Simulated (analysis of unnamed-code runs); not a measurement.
# Charge states of H_i in Al₂ZnS₄

An H interstitial, placed at a bond centre next to S (H_i) in Al₂ZnS₄ (Fd3̄m), in a supercell of 56 atoms. The total energies were computed with PBEsol. Formation energies are given with chemical potentials of the pure elements. The solid line is the lowest formation energy, dotted lines continue each charge state, and the slope is the charge.

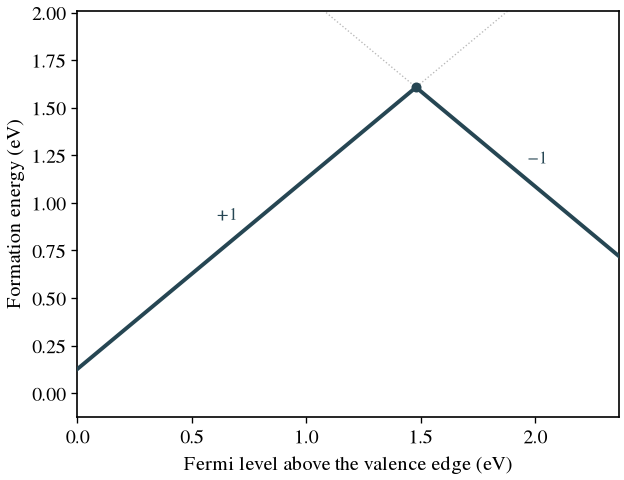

**Which charge state is the lowest with the Fermi level 1.4 eV above the valence edge, and what does the defect cost there?** +1, at 1.53 eV.

**Where is the level ε(+1/−1)?** 1.48 eV above the valence edge, which is 0.89 eV below the conduction edge.

Charge states from +1 to −1 were run. Only this site was run; in some charge states another one may be lower. The corrections for finite cell size reach 0.17 eV. PBEsol gives a gap of 2.37 eV, probably less than the measured one, and it can misplace deep levels by several tenths of an eV. The chemical potential of H is that of the pure element; where a compound with the host's elements holds it more firmly, the true limit is lower, which raises all these energies alike and leaves the levels alone. The host's structure is taken as given; whether Al₂ZnS₄ has it at room conditions isn't tested.

Wall times in the study that this comes from, which may hold more runs than are used here (cutoff 420 eV), on shared hosts:

| run | level | formula | atoms | charge | k-mesh | hardware | wall time |
| --- | --- | --- | --- | --- | --- | --- | --- |
| SCF | PBEsol | Al2ZnS4 | 56 | 0 | 1×1×1 | 8 threads of Arm Neoverse N1 | 5.5 s |
| relaxation of atoms | PBEsol | Al2ZnS4 | 56 | 0 | 1×1×1 | 8 threads of Arm Neoverse N1 | 47 s |
| relaxation of atoms | PBEsol | Al2ZnS4 | 14 | 0 | 5×5×5 | 4 threads of Arm Neoverse N1 | 7.9 s |
| cell relaxation | PBEsol | Zn | 2 | 0 | 14×14×7 | 4 threads of Arm Neoverse N1 | 16 s |
| SCF | PBEsol | Al2ZnS4 | 14 | 0 | 6×6×6 | 4 threads of Arm Neoverse N1 | 8.1 s |
| SCF | PBEsol | Al2ZnS4 | 56 | 0 | 1×1×1 | 4 threads of Arm Neoverse N1 | 16 s |
| cell relaxation | PBEsol | S | 24 | 0 | 5×3×2 | 4 threads of Arm Neoverse N1 | 3.7 min |
| relaxation of atoms | PBEsol | Al16Zn8HS32 | 57 | -1 | 1×1×1 | 4 threads of Arm Neoverse N1 | 5.4 min |
| relaxation of atoms | PBEsol | Al16Zn8HS32 | 57 | +1 | 1×1×1 | 4 threads of Arm Neoverse N1 | 3.2 min |
| relaxation of atoms | PBEsol, spin-polarised | Al16Zn8HS32 | 57 | 0 | 1×1×1 | 4 threads of Arm Neoverse N1 | 15 min |
